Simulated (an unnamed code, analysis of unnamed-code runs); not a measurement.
# The antisite Mg_B in MgB2C2 (Pnnm) at charge −1, part 2 of 2

How does the lattice of MgB2C2 (Pnnm) respond to Mg_B at charge −1, and which states lie at the filling edge? The model is a cell of 60 host atoms with 1 B taken out and 1 Mg put in.

unnamed code; plane-wave PAW DFT, PBEsol; relaxation and single points of a defect supercell at fixed charge in a uniform background.

So far: The structure; Geometry, PBEsol.

**2. Geometry, PBEsol (continued)**

Level of this step: plane-wave PAW DFT, PBEsol; relaxation of all atoms of a defect supercell at fixed charge in a uniform background; PAW set soft_1 (unnamed code).

Relaxation path:

```
step  energy less that of the first step (eV)  largest force component (eV/Å)
   1                                   0.0000                         13.7148
   2                                  -6.1153                          6.3410
   3                                  -8.9087                          2.0693
   4                                  -9.6550                          1.4838
   5                                 -10.1220                          1.1714
   6                                 -10.5092                          0.6173
   7                                 -10.7567                          0.2291
   8                                 -10.6618                          0.6183
   9                                 -10.7925                          0.0483
  10                                 -10.7947                          0.0133
  11                                 -10.7949                          0.0053
```

Relaxation step 8 was tried and not accepted.

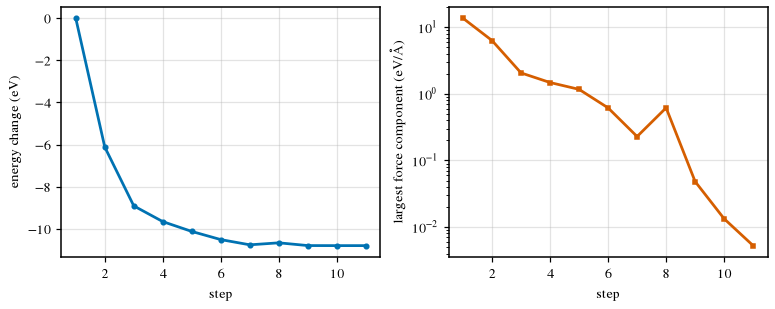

Energy and largest force along the relaxation.

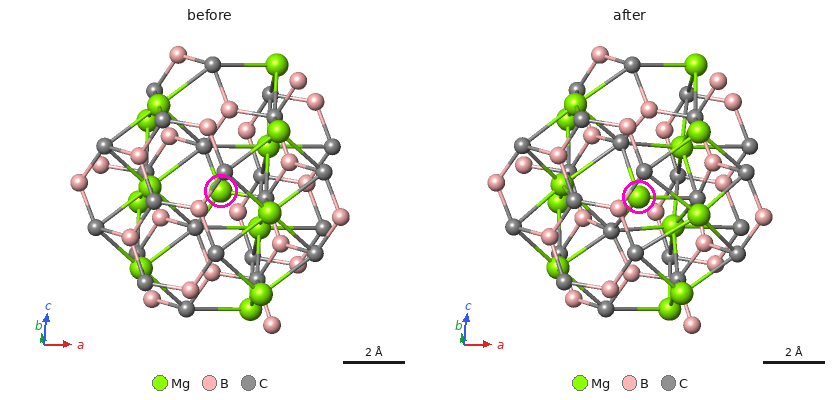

Before and after: the atoms that start within 5 Å of the centre. Mg25, which moves most, is ringed if it is among them.

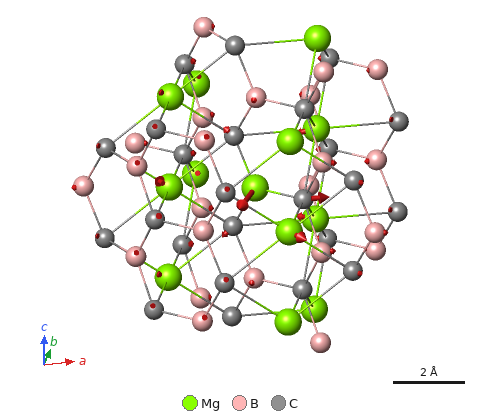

Displacements in the relaxation from the typed sites near the centre, exaggerated, the mean shift taken out; the longest in the cell stands for 1.06 Å.

The atoms that moved most (Å, from the sites as typed, ahead of the random displacement, the mean shift of all atoms taken out):

```
atom      dx      dy      dz  length
Mg25   0.482  -0.949   0.000   1.064
 C35   0.244   0.364   0.000   0.438
Mg22   0.393  -0.057   0.000   0.397
Mg21  -0.337   0.079   0.000   0.346
Mg44  -0.138  -0.156  -0.045   0.213
Mg24  -0.137  -0.156   0.045   0.212
 C57  -0.061  -0.108   0.119   0.172
 C37  -0.061  -0.108  -0.119   0.172
```

The largest force component ends at 0.0053 eV/Å, within the tolerance of 0.01 eV/Å. The energy fell by 10.79 eV, counted from the randomly displaced start.

Neighbours of Mg25 at the end:

```
atom  distance (Å)
 C35         2.110
 C57         2.146
 C37         2.146
 B27         2.408
Mg21         2.665
 B32         2.714
 B52         2.715
 C33         2.770
```

**3. Single point on the relaxed structure**

This run also reports how far each state near the gap is spread, and the spin density at the nuclei.

qm1_M2.point/input.yaml

```yaml
crystal:
  checkpoint: "../qm1_M2.relax_smeared.run"
  host: checkpoint
total_charge: -1
basis:
  ecutwfc: 420
  xc_grid: 2
hamiltonian:
  xc: pbesol
  pseudopotentials: { kind: paw, paw: { folder: soft_1 }, xc_functional: pbe }
kpoints:
  mp_grid: { grid: [1, 1, 1] }
magnetization:
  spin_polarized: true
  initial_magnetization: 2
  spin_locking: { lock_magnetization: hard }
scf:
  occupations: { method: fermi_dirac, width: 0.01 }
  max_iter: 60
output:
  forces: true
  eigenvalues: true
  charged_corrections:
    epsilon: [10.49, 6.47, 9.36]
    static_epsilon: [15.97, 10.3, 13.23]
    defect_position: [0.306868, 0.422731, 0.5]
  eigenstates: { localisation: true }
  populations: true
  efg: {}
  band_densities: [{ bands: [v1, v1] }, { bands: [c1, c1] }]
  write_density: true
  write_potential: true
  volumetric_format: npy
  elf: true
checkpoint:
  read: "../qm1_M2.relax_smeared.run"
  write: "../qm1_M2.point.run"
  compress: false
  write_wavefunctions: false
  write_every: 100000
```

Command:

```sh
$ dft run input.yaml --threads 4 --pin off --max-ram 7536MiB --backend cpu --events-out ev --progress --plain --runs-dir out
```

Numbers of over 12 decimals in the logs are rounded to 6 here.

The program printed:

```text
[...]
crystal.checkpoint: the structure is that of <dir>, a `relax` run, at its step 11: its result, under pbesol at a charge of -1 e; 60 atoms read, 0 with a starting moment; crystal.structure_sha256 for this input is
[...]
Crystal: 60 atoms, lattice volume = 549.435 Å³
Basis set: ecut = 420 eV, 10723 PW (Γ), exchange–correlation on 120×120×120 points (8 copies of the dense FFT grid, shifted against one another)
Bands: 209, of which v1, the nominal top of the filled ones, is band 148 counted from 1 (147 counted from 0)
Symmetry: 1 space group operations
[...]
k-points: 1
[...]
Starting moments: Σ|m| = 2 μB on 60 of 60 sites; this step starts from the density that it was given
[...]
SCF iter   1: F=—  HF=-34284.688882 eV  |F-HF|=—  |Δ(HF+E_count)|=         —  Δρ=8.67e-7 (↑7.81e-7 ↓8.67e-7)  dr2=2.28e-8  dr2_m=1.61e-10  M=2.000 μB ∫|m|=2.236 μB  β_m=0.30  ethr=2.43e-11  ⟨swp⟩=5.0  Hψ=1008  notcnv=0
[...]
SCF iter   2: F=-34284.688882 eV  HF=-34284.688882 eV  |F-HF|=9.09e-10  |Δ(HF+E_count)|=   2.05e-9  Δρ=4.76e-7 (↑4.64e-7 ↓4.76e-7)  dr2=5.89e-9  dr2_m=5.11e-11  M=2.000 μB ∫|m|=2.236 μB  ethr=7.70e-12  ⟨swp⟩=7.0  Hψ=1732  notcnv=0
SCF 1 converged in 2 iterations: F = -34284.688882 eV  dr2 = 5.89e-9
[...]
SCF converged after 2 iterations
Magnetization: 2.0000 μB (149.0000 up, 147.0000 down)
Absolute magnetization: 2.2348 μB (∫|ρ↑−ρ↓|, with the PAW one-centre terms)
[...]
Per-site moments (μB) at R_I (Å): [(0.00287695, 0.912214), (0.00207194, 0.953812), (0.000835013, 0.950207), [... 57 left out ...]
Free energy (F): -34284.688882 eV
[...]
Internal energy: -34284.688260 eV  (E = F + TS)
E sigma→0 (E₀):  -34284.688571 eV
Entropy (-TS):   -0.000622 eV (-0.010 meV/atom)
Fermi energy:    9.371872 (↑ 9.510049, ↓ 8.900004) eV
[...]
--- Forces (eV/Å), atoms counted from 1 ---
  atom   1  Mg    -0.00111145    -0.00024626    -0.00205608
  atom   2  Mg     0.00022196     0.00195996    -0.00080605
  [... 2 atoms left out ...]
  atom   5  B      0.00102651    -0.00219787    -0.00449953
  [... 15 atoms left out ...]
  atom  21  Mg     0.00045804    -0.00055171    -0.00058527
  [... 2 atoms left out ...]
  atom  24  Mg    -0.00180088     0.00000998    -0.00113246
  atom  25  Mg     0.00055366     0.00069053     0.00006139
  [... 5 atoms left out ...]
  atom  31  B     -0.00131939     0.00291170    -0.00052850
  [... 3 atoms left out ...]
  atom  35  C      0.00452529    -0.00226140     0.00054468
  [... 1 atom left out ...]
  atom  37  C      0.00412629    -0.00198452     0.00526605
  [... 6 atoms left out ...]
  atom  44  Mg    -0.00043830    -0.00045660     0.00120935
  [... 6 atoms left out ...]
  atom  51  B     -0.00296373     0.00481809     0.00006286
  [... 5 atoms left out ...]
  atom  57  C      0.00495243    -0.00170982    -0.00445849
  [... 3 atoms left out ...]
  max |Σ_I F_I| component: 2.66e-5 eV/Å
--- PAW observables at the nuclei: V_zz in 10²¹ V/m², potentials from the cell's mean, atoms counted from 1 ---
  [... 8 lines on atoms farther from the defect left out ...]
  atom   5  B  V_zz =    +2.548635   η = 0.1781   by run symmetry: allowed
            electrostatic potential = -324.971006 V   contact ρ = 482.428978 e/Å³   contact ρ_s (e/Å³): all electrons -0.028934, valence +0.033812
  [... 30 lines on atoms farther from the defect left out ...]
  atom  21  Mg V_zz =    +0.835764   η = 0.9356   by run symmetry: allowed
[...]
atom  24  Mg V_zz =    -1.038523   η = 0.9290   by run symmetry: allowed
[...]
atom  25  Mg V_zz =    -1.758763   η = 0.1606   by run symmetry: allowed
[...]
atom  31  B  V_zz =    +2.679874   η = 0.0729   by run symmetry: allowed
[...]
atom  35  C  V_zz =    +3.461538   η = 0.2543   by run symmetry: allowed
[...]
atom  37  C  V_zz =    +2.035934   η = 0.7277   by run symmetry: allowed
[...]
atom  44  Mg V_zz =    -1.039354   η = 0.9296   by run symmetry: allowed
[...]
atom  51  B  V_zz =    +2.675470   η = 0.0744   by run symmetry: allowed
[...]
atom  57  C  V_zz =    +2.027404   η = 0.7274   by run symmetry: allowed
[...]
F Makov-Payne    = n/a  (the rows are of the electrons' constant alone; dft place-levels tells what screens the charge)
[...]
--- Band table (eV) ---
[...]
--- Löwdin populations: 60 sites ---
  site symbol       q [e]    m [muB]
     0     Mg      8.3305     0.0028
     1     Mg      8.3329     0.0025
  [... 2 atoms left out ...]
     4      B      3.2133     0.0806
  [... 15 atoms left out ...]
    20     Mg      8.3686    -0.0048
  [... 2 atoms left out ...]
    23     Mg      8.3675     0.0034
    24     Mg      8.4588    -0.0096
  [... 5 atoms left out ...]
    30      B      3.2100     0.0494
  [... 3 atoms left out ...]
    34      C      4.9773    -0.0044
  [... 1 atom left out ...]
    36      C      4.9220     0.3547
  [... 6 atoms left out ...]
    43     Mg      8.3673     0.0034
  [... 6 atoms left out ...]
    50      B      3.2102     0.0505
  [... 5 atoms left out ...]
    56      C      4.9227     0.3553
  [... 3 atoms left out ...]
  spilling = 0.005619 (of n_electrons = 296.000000)
--- Band densities, each state counted as filled ---
  window                                       electrons  max residual (eV)  cut levels
  bands: [v1, v1]                    1.000000 + 1.000000             3.3e-5           0
  bands: [c1, c1]                    1.000000 + 1.000000             1.2e-5           0
```

It took 9.2 s on 4 threads of Arm Neoverse V2, shared host; peak memory 0.89 GiB.

From eigenstates.tsv, first k-point; energies on the run's zero. The participation number counts the atoms that a state is spread over, of 60; bands count from 0.

```
spin  band  energy (eV)  occupation  participation  largest share on  share
down   141        7.087        1.00           37.8               C38   0.04
down   142        7.248        1.00           38.4               C35   0.06
down   143        7.304        1.00           33.6               C40   0.05
down   144        7.656        1.00           17.0               C35   0.20
down   145        7.836        1.00           23.1               C40   0.06
down   146        8.513        1.00           26.8               C35   0.14
down   147        9.287        0.00            8.3               C37   0.22
down   148        9.632        0.00           31.6               B10   0.08
down   149        9.674        0.00           34.1                B7   0.05
down   150       10.303        0.00           40.4               B27   0.06
down   151       10.671        0.00           48.1              Mg22   0.04
  up   143        7.251        1.00           28.6               C40   0.07
  up   144        7.596        1.00           15.3               C35   0.22
  up   145        7.826        1.00           23.1               C40   0.06
  up   146        8.456        1.00           28.1               C35   0.13
  up   147        8.726        1.00            8.6               C37   0.22
  up   148        9.457        0.99           32.9                B7   0.05
  up   149        9.563        0.01           31.7               B10   0.07
  up   150       10.212        0.00           41.5               B12   0.05
  up   151       10.619        0.00           48.7               C36   0.04
  up   152       10.732        0.00           24.9               B26   0.14
  up   153       10.879        0.00           30.6               B49   0.06
```

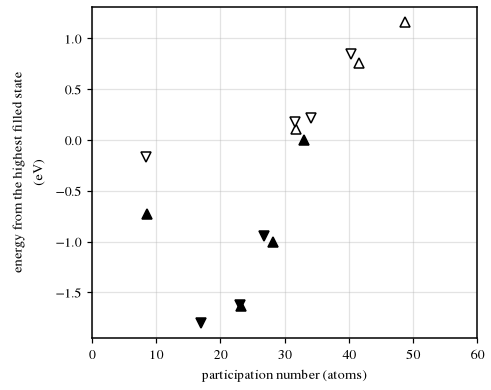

States next to the filling edge at the first k-point: energy against spread. Filled marks are occupied, open marks empty; triangles up and down are the spins.

Under PBEsol at the zone centre alone, the highest filled state is spin up, spread over 33 of 60 atoms, and the lowest empty one, 0.17 eV below it, is spin down, spread over 8 of 60 atoms.

Löwdin populations of the atoms near the centre, and their excess over far atoms of the same element, which can also hold differences between inequivalent host sites (the log counts sites from 0):

```
atom  distance from the centre (Å)  electrons  excess
Mg25                          1.06      8.459   0.131
 C37                          1.72      4.922   0.294
 C57                          1.73      4.923   0.295
 C35                          1.91      4.977   0.350
Mg24                          2.26      8.367   0.039
Mg44                          2.27      8.367   0.039
Mg21                          2.63      8.369   0.041
 B31                          2.69      3.210   0.017
```

The largest moments in the atoms' spheres: C57 0.15, C37 0.15, C17 0.07, B5 0.04, B45 0.04, C16 0.02 μB.

Isotropic hyperfine couplings from the contact spin densities (Fermi contact term with core polarisation, no dipolar part), the largest:

```
atom  isotope  distance from the centre (Å)  contact spin density (e/Å³)  A (MHz)
 C57      13C                          1.73                        0.225     18.7
 C37      13C                          1.72                        0.225     18.7
Mg25     25Mg                          1.06                       -0.192      3.9
 C35      13C                          1.91                      -0.0421     -3.5
 B11      11B                          4.74                      -0.0323     -3.4
 B45      11B                          2.79                      -0.0296     -3.1
  B5      11B                          2.77                      -0.0289     -3.1
 C36      13C                          3.06                      -0.0363     -3.0
 C33      13C                          3.57                      -0.0339     -2.8
 C34      13C                          3.47                      -0.0278     -2.3
```

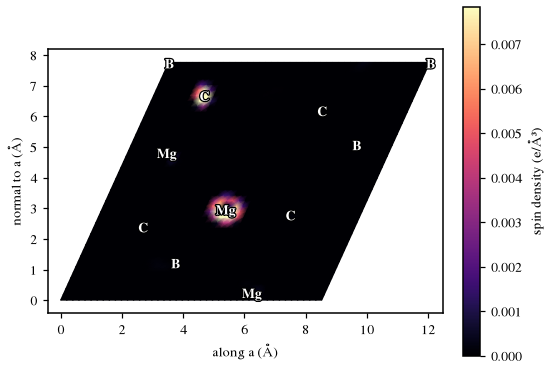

Spin density in the ab plane at fractional z = 0.500, through the centre, with atoms of Mg and B and C within 0.45 Å of it.

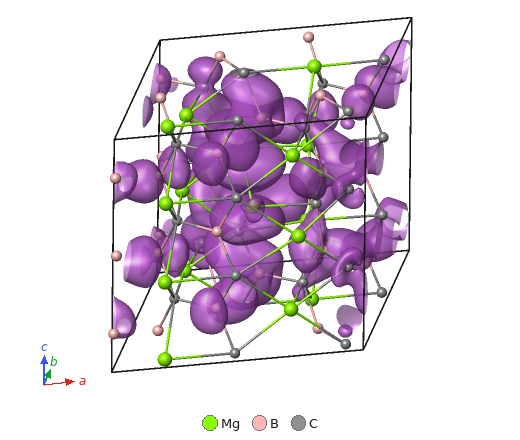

Surface of spin density = 0.0069 e/Å³, which holds about 70 % of the integral of its size. Bonds to atoms that aren't drawn are left out.

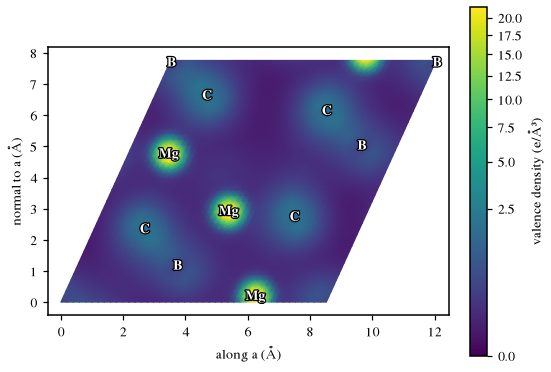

Valence density in the ab plane at fractional z = 0.500, through the centre, with atoms of Mg and B and C within 0.45 Å of it. It is the smooth field of the valence electrons, not physical close to the nuclei. The colour scale is stretched toward low values.

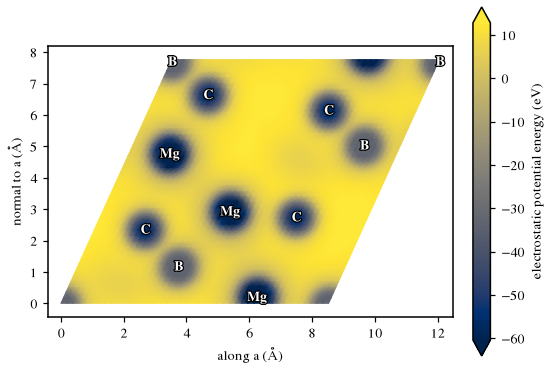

Electrostatic potential energy in the ab plane at fractional z = 0.500, through the centre, with atoms of Mg and B and C within 0.45 Å of it. With pseudopotentials it is smooth inside the atoms' cores, unlike the true potential.

From the caveats of place-levels on the PBEsol run of this state at the zone centre alone, each cut to its opening words:

- charge −1 (2 μB): it parts from the run at its places by a charge that spreads by about 3.8 Å along one vector (1.4 Å or more is wide), by its potential at epsilon [10.49, 6.47, [...]
- charge −1 (2 μB): its only k-point is the zone centre, where a defect's energies can be off by tenths of an eV or more
- charge −1 (2 μB): its alignment with the host at atomic sites is doubtful: the mean over the far sites moves by -0.0546 eV from their farther parts to their nearer, more than [...]
- charge −1 (2 μB): its displacements don't fall off away from the defect: farther atoms stand 0.087 Å off the host's places
- charge −1 (2 μB): its moments are held at its close (magnetization.spin_locking), by a field of 0.085 eV a Bohr magneton, and its energy and levels are of the state that this [...]
- charge −1 (2 μB): flagged: stability check not made

**4. What came out**

| Property | Result |
| --- | --- |
| charge | −1 |
| total moment | 2.00 μB, locked in the input |
| energy over the lowest state of this charge, uncorrected | 0.38 eV |
| energy gained in the first finished relaxation of this state as set up | 10.79 eV, from the randomly displaced start |
| largest displacement from the ideal sites | 1.06 Å |
| neighbours of Mg25 | C 2.11, C 2.15, C 2.15, B 2.41, Mg 2.67, B 2.71, B 2.71, C 2.77 Å |
| move of Mg25 off its site | 1.06 Å |
| highest filled state at the first k-point | spin up, spread over 33 of 60 atoms |
| lowest empty state at the first k-point | 0.17 eV below it, spin down, spread over 8 of 60 atoms |

What this shows: At charge −1 the cell relaxes by 10.79 eV from its start (a figure that depends in part on that start) in its first finished relaxation; after the last one (PBEsol) atoms stand up to 1.06 Å from the ideal sites; at the first k-point the highest filled state is spread over 33 of 60 atoms and the lowest empty one lies 0.17 eV below it. place-levels (PBEsol) holds charge −1 at 0 μB (lowest) and 2 μB (0.35 eV over the lowest). Another run of this charge, with another spin or start, lies 0.38 eV lower under PBEsol at the zone centre alone, so this is not the ground state. The energy fell by 10.795 eV from the randomly displaced start; against the sites as typed, Mg25 ends farthest off, by 1.06 Å, once the mean shift is taken out. Mg25 ends 1.06 Å from where it was put, so the defect's name tells the start alone. Under PBEsol the spin or a carrier reads as spread out; as far as it is, those hyperfine couplings shrink as the cell grows and aren't those of a centre alone. What this leaves open: sampling at the zone centre alone can move energies of charged and open-shell states by tenths of an eV or more in cells of this size; the images are only 8.3 Å apart; PBEsol makes the gap too small and tends to spread out bound carriers.

[Logs are printed without paths, hosts, clocks, repeated set-up lines and the standing remarks that a program may print on its own settings, such as how far it seeks lower states.]

[Hosts, paths, dates, database ids (printed as entryN), source tags and the programs' standing remarks are cut or masked in the printed files.]

[A defect's name tells the site on which it was built; relaxed atoms can leave that site.]

[For some hosts the program warned that the k-mesh of the response run may be too coarse for force constants and the static dielectric constant; such warnings are not shown here.]
